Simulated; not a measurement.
**Run report: CH3F3, geometry relaxation**

CH3F3, SMILES F.FCF, computed with RKS PBE-D4/def2-SVP.

Figures and captions count atoms from 1; the log counts them from 0 in places.

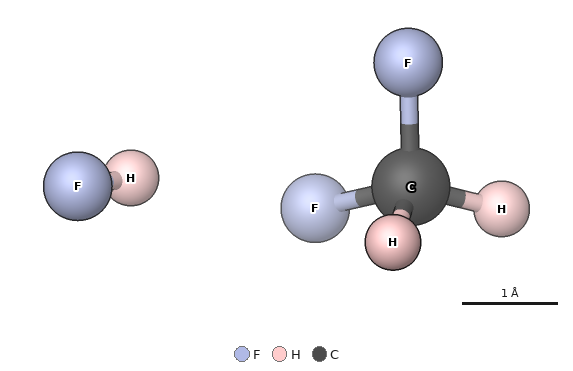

Figure 1. The structure as given in the input (ball-and-stick view, seen at a tilt). Bond lengths as drawn: C–F 1.34 to 1.35 Å, C–H 1.10 Å and F–H 0.94 Å.

## Results in brief

- outcome: converged
- total energy: −9219.9187 eV
- mean-field energy: −9219.8578 eV
- dispersion energy: −0.0609 eV
- SCF solution under orbital rotations: stable
- largest force (length of the vector) at the end: 0.034 eV/Å
- dipole moment: 2.13 D
- hardware: 4 threads of Arm Neoverse V1, 23 GiB of memory available, shared host
- wall time: 4.8 s (CPU time 16 s)
- peak memory: 0.12 GiB

## Input
```yaml
crystal:
  periodic: [false, false, false]
  atoms:
    - {symbol: F, position_ang: [0.235500, 0.163400, -2.559600]}
    - {symbol: H, position_ang: [-0.478300, 0.071000, -1.961000]}
    - {symbol: F, position_ang: [0.343600, -1.311000, 0.848200]}
    - {symbol: C, position_ang: [0.082200, 0.000500, 0.958000]}
    - {symbol: F, position_ang: [-0.840600, 0.306400, 0.019100]}
    - {symbol: H, position_ang: [-0.339500, 0.202400, 1.951800]}
    - {symbol: H, position_ang: [0.997200, 0.567400, 0.743600]}
basis:
  gaussian: {orbitals: def2-SVP}
hamiltonian: {xc: pbe, dispersion: d4}
relax: {f_tol: 0.03, max_steps: 250}
```

Run as:
```bash
dft run in.yaml --threads 4 --pin off --events-out ev --progress --plain --max-ram 9574MiB
```

## The program's output
```
Functional definition: PBE
  name "PBE"
  cite "Perdew, Burke & Ernzerhof, Phys. Rev. Lett. 77, 3865 (1996) doi:10.1103/PhysRevLett.77.3865"
  parent pbe
  parameter kappa = 0.804
  parameter beta = 0.06672455060314922
  exchange = pbe_x(kappa = kappa, mu = beta*pi^2/3)
  correlation = pbe_c(beta = beta)
776 factors; their error is unknown
mean field evaluation 1: about -9217.0403 eV, gradient 4.1e1 eV
mean field evaluation 2: about -9214.6623 eV, gradient 5.9e1 eV
mean field evaluation 4: about -9219.7486 eV, gradient 1.9e0 eV
mean field evaluation 8: about -9219.7542 eV, gradient 1.9e-2 eV
mean field evaluation 16: about -9219.7089 eV, gradient 6.6e-6 eV
mean field -9219.70889145 eV, -338.8180524175 hartree, gradient 6.6e-6 eV, S^2 0.000000; 0 other end points of the search recorded, 0 dependent functions left out
the calculation of the forces begins
reference -9219.70891227 eV, -338.8180531826 hartree; 18, 18 occupied and 53, 53 virtual orbitals, 776 factors
relax step   1: F+E_penalty+E_count = -9219.76482668 eV  Δ(F+E_penalty+E_count) = +0.000e0 eV  max|allowed force component| = 8.430e-1 eV/Å  Δτ_max = 0.0000 Å  (23 SCF iters, accepted)
these checks for a lower state are left out or cut short: starts, cluster_reference, orbital_swaps, neighbouring_geometries, increment
776 factors; their error is unknown
mean field -9219.78708666 eV, -338.8209260388 hartree, gradient 5.4e-6 eV, S^2 0.000000; 0 other end points of the search recorded, 0 dependent functions left out
the calculation of the forces begins
reference -9219.78710709 eV, -338.8209267895 hartree; 18, 18 occupied and 53, 53 virtual orbitals, 776 factors
relax step   2: F+E_penalty+E_count = -9219.84521745 eV  Δ(F+E_penalty+E_count) = -8.039e-2 eV  max|allowed force component| = 3.205e-1 eV/Å  Δτ_max = 0.1923 Å  (27 SCF iters, accepted)
these checks for a lower state are left out or cut short: starts, cluster_reference, orbital_swaps, neighbouring_geometries, increment
776 factors; their error is unknown
mean field -9219.82269237 eV, -338.8222345244 hartree, gradient 9.6e-6 eV, S^2 0.000000; 0 other end points of the search recorded, 0 dependent functions left out
the calculation of the forces begins
reference -9219.82271235 eV, -338.8222352584 hartree; 18, 18 occupied and 53, 53 virtual orbitals, 776 factors
relax step   3: F+E_penalty+E_count = -9219.88334427 eV  Δ(F+E_penalty+E_count) = -3.813e-2 eV  max|allowed force component| = 3.555e-1 eV/Å  Δτ_max = 0.1971 Å  (26 SCF iters, accepted)
these checks for a lower state are left out or cut short: starts, cluster_reference, orbital_swaps, neighbouring_geometries, increment
776 factors; their error is unknown
mean field evaluation 32: about -9219.8885 eV, gradient 1.8e-1 eV
mean field -9219.84080617 eV, -338.8229001941 hartree, gradient 1.5e-5 eV, S^2 0.000000; 0 other end points of the search recorded, 0 dependent functions left out
the calculation of the forces begins
reference -9219.84082606 eV, -338.8229009251 hartree; 18, 18 occupied and 53, 53 virtual orbitals, 776 factors
relax step   4: F+E_penalty+E_count = -9219.90328289 eV  Δ(F+E_penalty+E_count) = -1.994e-2 eV  max|allowed force component| = 3.279e-1 eV/Å  Δτ_max = 0.1938 Å  (28 SCF iters, accepted)
these checks for a lower state are left out or cut short: starts, cluster_reference, orbital_swaps, neighbouring_geometries, increment
776 factors; their error is unknown
mean field -9219.85048080 eV, -338.8232557302 hartree, gradient 1.0e-5 eV, S^2 0.000000; 0 other end points of the search recorded, 0 dependent functions left out
the calculation of the forces begins
reference -9219.85050048 eV, -338.8232564534 hartree; 18, 18 occupied and 53, 53 virtual orbitals, 776 factors
relax step   5: F+E_penalty+E_count = -9219.91249570 eV  Δ(F+E_penalty+E_count) = -9.213e-3 eV  max|allowed force component| = 1.661e-1 eV/Å  Δτ_max = 0.0701 Å  (27 SCF iters, accepted)
these checks for a lower state are left out or cut short: starts, cluster_reference, orbital_swaps, neighbouring_geometries, increment
776 factors; their error is unknown
mean field -9219.85527033 eV, -338.8234317422 hartree, gradient 2.0e-5 eV, S^2 0.000000; 0 other end points of the search recorded, 0 dependent functions left out
the calculation of the forces begins
reference -9219.85528982 eV, -338.8234324586 hartree; 18, 18 occupied and 53, 53 virtual orbitals, 776 factors
relax step   6: F+E_penalty+E_count = -9219.91676980 eV  Δ(F+E_penalty+E_count) = -4.274e-3 eV  max|allowed force component| = 1.187e-1 eV/Å  Δτ_max = 0.0908 Å  (26 SCF iters, accepted)
these checks for a lower state are left out or cut short: starts, cluster_reference, orbital_swaps, neighbouring_geometries, increment
776 factors; their error is unknown
mean field -9219.85688743 eV, -338.8234911698 hartree, gradient 8.7e-6 eV, S^2 0.000000; 0 other end points of the search recorded, 0 dependent functions left out
the calculation of the forces begins
reference -9219.85690677 eV, -338.8234918805 hartree; 18, 18 occupied and 53, 53 virtual orbitals, 776 factors
relax step   7: F+E_penalty+E_count = -9219.91818826 eV  Δ(F+E_penalty+E_count) = -1.418e-3 eV  max|allowed force component| = 6.140e-2 eV/Å  Δτ_max = 0.0417 Å  (27 SCF iters, accepted)
these checks for a lower state are left out or cut short: starts, cluster_reference, orbital_swaps, neighbouring_geometries, increment
776 factors; their error is unknown
mean field evaluation 64: about -9219.8575 eV, gradient 7.9e-6 eV
mean field -9219.85750934 eV, -338.8235140243 hartree, gradient 7.9e-6 eV, S^2 0.000000; 0 other end points of the search recorded, 0 dependent functions left out
the calculation of the forces begins
reference -9219.85752860 eV, -338.8235147322 hartree; 18, 18 occupied and 53, 53 virtual orbitals, 776 factors
relax step   8: F+E_penalty+E_count = -9219.91864009 eV  Δ(F+E_penalty+E_count) = -4.518e-4 eV  max|allowed force component| = 1.079e-2 eV/Å  Δτ_max = 0.0344 Å  (27 SCF iters, accepted)
these checks for a lower state are left out or cut short: starts, cluster_reference, orbital_swaps, neighbouring_geometries, increment
776 factors; their error is unknown
mean field -9219.85779613 eV, -338.8235245637 hartree, gradient 1.1e-5 eV, S^2 0.000000; 0 other end points of the search recorded, 0 dependent functions left out
the calculation of the forces begins
reference -9219.85781539 eV, -338.8235252715 hartree; 18, 18 occupied and 53, 53 virtual orbitals, 776 factors
relax step   9: F+E_penalty+E_count = -9219.91871376 eV  Δ(F+E_penalty+E_count) = -7.367e-5 eV  max|allowed force component| = 2.632e-2 eV/Å  Δτ_max = 0.0426 Å  (26 SCF iters, accepted)
```

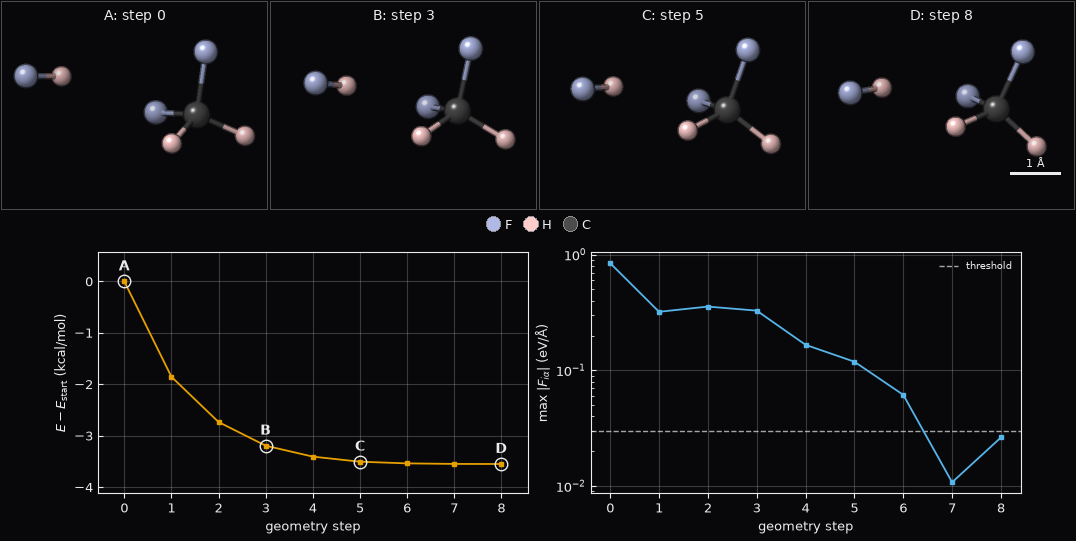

Figure 2. Frames of the relaxation (ball-and-stick view, seen at a tilt) above the curves, on which the letters mark them (the first geometry is step 0 here and step 1 in the log).

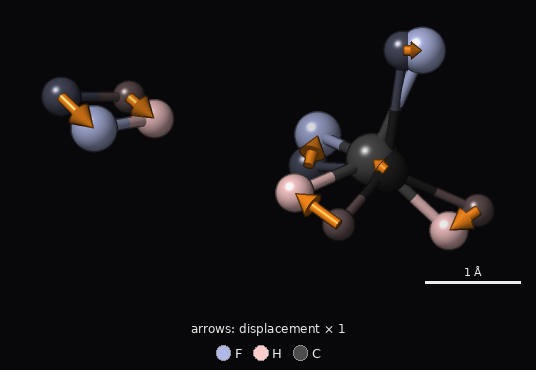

Figure 3. Start (faint) and end (solid) with the displacements as orange arrows, at true length (ball-and-stick view, seen at a tilt). The two geometries are laid on each other by the best rigid fit. The largest move after the best rigid fit is that of H7, 0.60 Å. Largest moves by element: H 0.60 Å, F 0.52 Å, C 0.19 Å. Among the contacts that change: C4–F5 1.352 → 1.391 Å, C4–H6 1.098 → 1.113 Å, F3–C4 1.342 → 1.350 Å, F1–H2 0.936 → 0.943 Å. Over 8 geometry steps the energy falls by 3.55 kcal/mol. The largest force component goes from 0.84 to 0.026 eV/Å. (Atoms are counted from 1 in the order of the input.)

```
776 factors; their error is unknown
mean field -9219.85779613 eV, -338.8235245637 hartree, gradient 1.1e-5 eV, S^2 0.000000; 1 other end points of the search recorded, 0 dependent functions left out
the calculation of the forces begins
reference -9219.85781539 eV, -338.8235252715 hartree; 18, 18 occupied and 53, 53 virtual orbitals, 776 factors
Total energy: -9219.91873302 eV, -338.8257639533 hartree
Atom 0 at     0.420847     0.389704    -2.106178 Å, force    -0.026161    -0.010971     0.018811 eV/Å
Atom 1 at    -0.375107     0.245810    -1.622294 Å, force     0.024801     0.013239    -0.016466 eV/Å
Atom 2 at     0.269777    -1.391895     1.017320 Å, force    -0.005631     0.026319    -0.003500 eV/Å
Atom 3 at     0.046904    -0.081620     0.780570 Å, force    -0.005701    -0.010470    -0.003721 eV/Å
Atom 4 at    -1.097429     0.039329    -0.001063 Å, force     0.013724    -0.008222     0.007306 eV/Å
Atom 5 at    -0.149697     0.449033     1.738684 Å, force     0.005706    -0.007402    -0.010135 eV/Å
Atom 6 at     0.884806     0.349739     0.193061 Å, force    -0.006738    -0.002493     0.007706 eV/Å
Dipole moment:    -0.090396     0.180149     0.395666 e Å
```

## Trajectory as extended XYZ (Å, eV, eV/Å), 9 frames, from step=1 to step=9
```
7
Properties=species:S:1:pos:R:3:forces:R:3 step=1 energy=-9219.76483
F     0.2355    0.1634   -2.5596   -0.0418  -0.0210   0.0548
H    -0.4783    0.0710   -1.9610    0.0998   0.0315   0.1281
F     0.3436   -1.3110    0.8482    0.2711  -0.7216   0.1243
C     0.0822    0.0005    0.9580    0.2598  -0.3477  -0.1498
F    -0.8406    0.3064    0.0191   -0.8430   0.4721  -0.6181
H    -0.3395    0.2024    1.9518   -0.1788   0.2212   0.4594
H     0.9972    0.5674    0.7436    0.4329   0.3656   0.0014
7
Properties=species:S:1:pos:R:3:forces:R:3 step=2 energy=-9219.84522
F     0.2694    0.1510   -2.4422   -0.0248  -0.0259   0.1288
H    -0.3986    0.0841   -1.7864    0.0351   0.0481   0.0378
F     0.3288   -1.3268    0.7904    0.0593  -0.1296  -0.0169
C     0.0639   -0.0066    0.8887    0.2509  -0.1425   0.2185
F    -0.9429    0.3017    0.0156   -0.3205   0.1289  -0.2816
H    -0.2886    0.2197    1.9196   -0.0406   0.0645   0.0000
H     0.9681    0.5769    0.6145    0.0405   0.0565  -0.0867
7
Properties=species:S:1:pos:R:3:forces:R:3 step=3 energy=-9219.88334
F     0.3416    0.1110   -2.2632   -0.3227   0.0397   0.3555
H    -0.3953    0.1569   -1.6672    0.3432  -0.0244  -0.2751
F     0.3280   -1.3391    0.7510   -0.0612   0.1735  -0.0280
C     0.0540   -0.0161    0.8259    0.2475  -0.0284   0.2315
F    -1.0216    0.2669    0.0031   -0.0080  -0.0066   0.0049
H    -0.2431    0.2448    1.8740    0.0095  -0.0297  -0.2349
H     0.9366    0.5757    0.4764   -0.2083  -0.1242  -0.0539
7
Properties=species:S:1:pos:R:3:forces:R:3 step=4 energy=-9219.90328
F     0.4159    0.1632   -2.0920    0.0462   0.0103  -0.0202
H    -0.3762    0.1582   -1.5836   -0.0428   0.0204  -0.0392
F     0.3019   -1.3521    0.7459   -0.0448   0.1398  -0.0112
C     0.0433   -0.0263    0.7739    0.2009   0.1461   0.2098
F    -1.0984    0.2210    0.0163    0.1386  -0.0407   0.0716
H    -0.1812    0.2938    1.8255    0.0298  -0.0694  -0.2805
H     0.8948    0.5424    0.3140   -0.3279  -0.2066   0.0697
7
Properties=species:S:1:pos:R:3:forces:R:3 step=5 energy=-9219.91250
F     0.4274    0.2140   -2.0966   -0.0464   0.0108   0.0340
H    -0.3773    0.1888   -1.6059    0.0436   0.0082  -0.0466
F     0.2947   -1.3669    0.8141   -0.0167   0.1003   0.0153
C     0.0433   -0.0402    0.7806    0.1149   0.0728   0.0585
F    -1.1016    0.1727    0.0202    0.0499  -0.0112   0.0321
H    -0.1687    0.3344    1.8125    0.0207  -0.0594  -0.1661
H     0.8822    0.4972    0.2753   -0.1660  -0.1215   0.0727
7
Properties=species:S:1:pos:R:3:forces:R:3 step=6 energy=-9219.91677
F     0.4335    0.2976   -2.0965   -0.1187  -0.0180   0.0641
H    -0.3784    0.2048   -1.6235    0.1136   0.0308  -0.0578
F     0.2830   -1.3823    0.9028   -0.0156   0.1159  -0.0035
C     0.0440   -0.0569    0.7815    0.0231  -0.0423   0.0557
F    -1.1038    0.1167    0.0176    0.0117  -0.0155  -0.0003
H    -0.1546    0.3863    1.7853    0.0091  -0.0356  -0.0767
H     0.8766    0.4339    0.2329   -0.0231  -0.0354   0.0185
7
Properties=species:S:1:pos:R:3:forces:R:3 step=7 energy=-9219.91819
F     0.4270    0.3192   -2.1015    0.0248   0.0072  -0.0189
H    -0.3787    0.2325   -1.6228   -0.0216  -0.0028   0.0199
F     0.2825   -1.3836    0.9445   -0.0084  -0.0542   0.0013
C     0.0453   -0.0668    0.7815    0.0166   0.0614   0.0217
F    -1.0995    0.0880    0.0086   -0.0132  -0.0160  -0.0042
H    -0.1564    0.4065    1.7685    0.0032   0.0000  -0.0197
H     0.8800    0.4042    0.2212   -0.0013   0.0044  -0.0001
7
Properties=species:S:1:pos:R:3:forces:R:3 step=8 energy=-9219.91864
F     0.4262    0.3476   -2.1032    0.0031   0.0048  -0.0018
H    -0.3763    0.2446   -1.6211   -0.0056  -0.0039   0.0042
F     0.2778   -1.3884    0.9782   -0.0089   0.0095  -0.0032
C     0.0457   -0.0737    0.7806   -0.0033   0.0022   0.0108
F    -1.1006    0.0636    0.0054    0.0077  -0.0082  -0.0008
H    -0.1527    0.4267    1.7545    0.0050  -0.0041  -0.0101
H     0.8801    0.3797    0.2057    0.0021  -0.0003   0.0009
7
Properties=species:S:1:pos:R:3:forces:R:3 step=9 energy=-9219.91871
F     0.4208    0.3897   -2.1062   -0.0262  -0.0110   0.0188
H    -0.3751    0.2458   -1.6223    0.0248   0.0132  -0.0165
F     0.2698   -1.3919    1.0173   -0.0056   0.0263  -0.0035
C     0.0469   -0.0816    0.7806   -0.0057  -0.0105  -0.0037
F    -1.0974    0.0393   -0.0011    0.0137  -0.0082   0.0073
H    -0.1497    0.4490    1.7387    0.0057  -0.0074  -0.0101
H     0.8848    0.3497    0.1931   -0.0067  -0.0025   0.0077
```

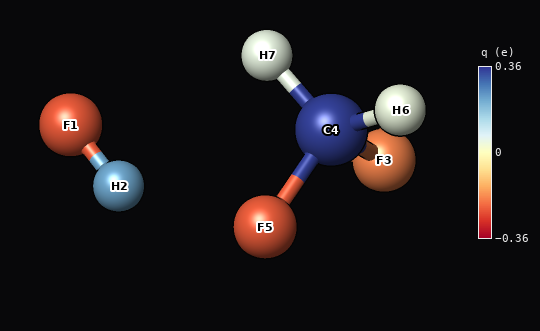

Figure 4. Mulliken charges, as the colour of each atom (ball-and-stick view, seen at a tilt; atoms are numbered from 1 in the order of the input; Mulliken charges depend strongly on the basis). By element: F −0.23 to −0.19, H +0.04 to +0.22 and C +0.35 e.
